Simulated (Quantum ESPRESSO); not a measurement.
# O K edge of the forms of NaHO

How far does the O K near-edge structure depend on which form of NaHO is probed?

Each spectrum comes from a core-hole supercell calculation (Quantum ESPRESSO XSpectra, LDA, full core hole (charged cell), supercells with 5.5 to 6.6 Å between holes, Lorentzian half width 0.4 eV up to 4 eV, rising linearly to 1.75 eV at 25 eV (folded afterwards from narrower runs)). Logs are left out.

### 1. The absorbers

| crystal | absorber's surroundings | own zero (eV) | rising edge (eV) | first and strongest maxima up to 24 eV above its own zero, eV (height) |
| --- | --- | --- | --- | --- |
| NaHO (R3m) | 1 H at 0.97 Å, 3 Na at 2.44 Å and 3 Na at 2.65 Å (7-fold, site symmetry 3m) | 525.8 | 526.5 | 1.6 eV (1.47), 2.9 eV (1.77), 4.0 eV (2.06) and 6.1 eV (1.62) |
| NaHO (Cmcm) | 1 H at 0.97 Å, 1 Na at 2.28 Å and 4 Na at 2.40 Å (distorted octahedral, site symmetry m2m) | 525.7 | 526.1 | 1.0 eV (1.43), 2.6 eV (1.15), 4.5 eV (1.64) and 6.4 eV (1.61) |

Volume per atom: 10.65 Å³ (R3m) and 10.26 Å³ (Cmcm).

The rising edge is the photon energy at which the scaled intensity first reaches 0.6 (total-energy differences plus the lowest empty eigenvalue of the charged cell, less 8.8 eV, the free-atom term for the hole's spin); it carries a common error. In the free atom LDA prices this hole about 4 eV below PBE, which is itself good to a few eV.

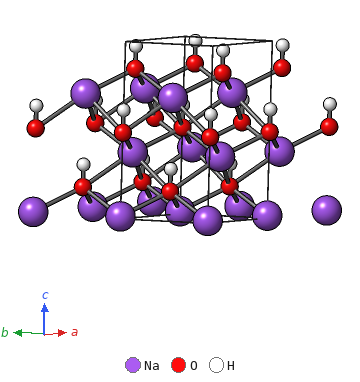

NaHO (R3m) (sodium purple, oxygen red, hydrogen white). Bonds to atoms that aren't drawn are left out. 2×2×1 conventional cells are drawn. Some periodic images of atoms are drawn too.

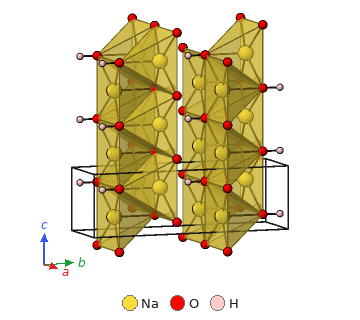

NaHO (Cmcm) (sodium yellow, oxygen red, hydrogen pink). 1×1×3 conventional cells are drawn. Some periodic images of atoms are drawn too.

### 2. The spectra

Energy from 525.7 eV, the lowest zero; each curve has a mean of 1 over its first 20 eV:

```tsv
E (eV)	NaHO R3m	NaHO Cmcm
-2.0	0.07	0.08
-0.5	0.15	0.19
1.0	0.88	1.40
2.5	1.39	1.11
4.0	2.06	1.39
5.5	1.34	1.44
7.0	1.05	1.35
8.5	0.69	0.75
10.0	0.97	0.65
11.5	0.77	0.84
13.0	0.76	1.05
14.5	0.76	1.00
16.0	0.88	0.81
17.5	0.97	0.83
19.0	0.81	0.86
20.5	0.59	0.79
22.0	0.54	0.70
23.5	0.53	0.59
25.0	0.52	0.49
26.5	0.52	0.45
28.0	0.51	0.42
29.5	0.53	0.43
31.0	0.51	0.44
```

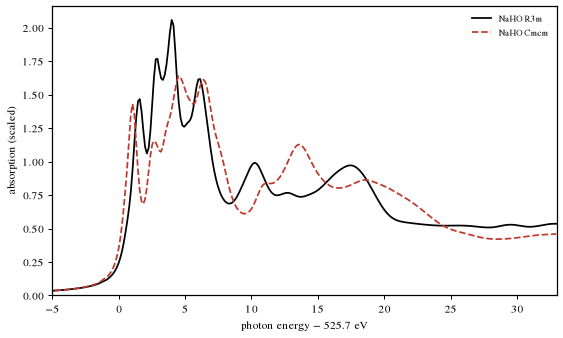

The O K edges.

### 3. Reading

After the best relative shift (up to 4 eV allowed) the shapes differ by 26 % r.m.s. (of the curve's own r.m.s. level). Between 0 and 20 eV on the axis shown, they part most near 1.6 eV, where NaHO (R3m) is higher by 0.7. The rising edges span 0.4 eV, lowest for NaHO (Cmcm). The computed edges of the forms differ. How much of a difference is left by the finite cells wasn't tested for these crystals. A K edge sees empty p states on the absorber.

 Lifetime broadening is put in by hand, and intensities beyond about 20 eV depend on it. Some cells keep the holes under 6.5 Å apart, so shapes are probably not fully converged. The structures are entries of the Materials Project (computed), used as given.

Wall times in the study that this comes from, which may hold more runs than are used here (LDA, NaHO), on shared hosts:

| program | run | atoms | k-mesh | cutoff | core hole | hardware | wall time |
| --- | --- | --- | --- | --- | --- | --- | --- |
| Quantum ESPRESSO's pw.x | SCF | 6 | 8×8×8 | 62 Ry | – | 4 MPI ranks of Arm Neoverse V1 | 55 s |
| Quantum ESPRESSO's pw.x | SCF | 24 | 3×3×3 | 62 Ry | – | 4 MPI ranks of Arm Neoverse V1 | 2.7 min |
| Quantum ESPRESSO's ld1.x | pseudopotential | 24 | – | – | FCH | 1 thread of Arm Neoverse V1 | 0.64 s |
| Quantum ESPRESSO's pw.x | SCF | 24 | 3×3×3 | 62 Ry | FCH | 4 MPI ranks of Arm Neoverse V1 | 2.2 min |
| Quantum ESPRESSO's xspectra.x | absorption spectrum | 24 | 4×4×4 | 62 Ry | FCH | 4 MPI ranks of Arm Neoverse V1 | 14 min |
| Quantum ESPRESSO's pw.x | SCF | 24 | 3×3×3 | 62 Ry | XCH | 4 MPI ranks of Arm Neoverse V1 | 2.1 min |
| Quantum ESPRESSO's pw.x | SCF | 3 | 9×9×9 | 62 Ry | – | 4 MPI ranks of Intel Xeon Platinum 8488C (Sapphire Rapids) | 6.4 s |
| Quantum ESPRESSO's pw.x | SCF | 18 | 4×4×4 | 62 Ry | – | 4 MPI ranks of Intel Xeon Platinum 8488C (Sapphire Rapids) | 1.7 min |
| Quantum ESPRESSO's ld1.x | pseudopotential | 18 | – | – | FCH | 1 thread of Intel Xeon Platinum 8488C (Sapphire Rapids) | 0.76 s |
| Quantum ESPRESSO's pw.x | SCF | 18 | 4×4×4 | 62 Ry | FCH | 4 MPI ranks of Intel Xeon Platinum 8488C (Sapphire Rapids) | 60 s |
| Quantum ESPRESSO's xspectra.x | absorption spectrum | 18 | 5×4×4 | 62 Ry | FCH | 4 MPI ranks of Intel Xeon Platinum 8488C (Sapphire Rapids) | 11 min |
| Quantum ESPRESSO's pw.x | SCF | 18 | 4×4×4 | 62 Ry | XCH | 4 MPI ranks of Intel Xeon Platinum 8488C (Sapphire Rapids) | 69 s |
| Quantum ESPRESSO's ld1.x | pseudopotential | 18 | – | – | HCH | 1 thread of Intel Xeon Platinum 8488C (Sapphire Rapids) | 0.78 s |

Each time is that of one step. Some steps read the files of earlier runs, which need not all be listed here.

[Logs are printed without paths, hosts, clocks, repeated set-up lines and the standing remarks that a program may print on its own settings, such as how far it seeks lower states.]

[Hosts, paths, dates, database ids (printed as entryN), source tags and the programs' standing remarks are cut or masked in the printed files.]

[This study's Quantum ESPRESSO runs used version 7.5.]
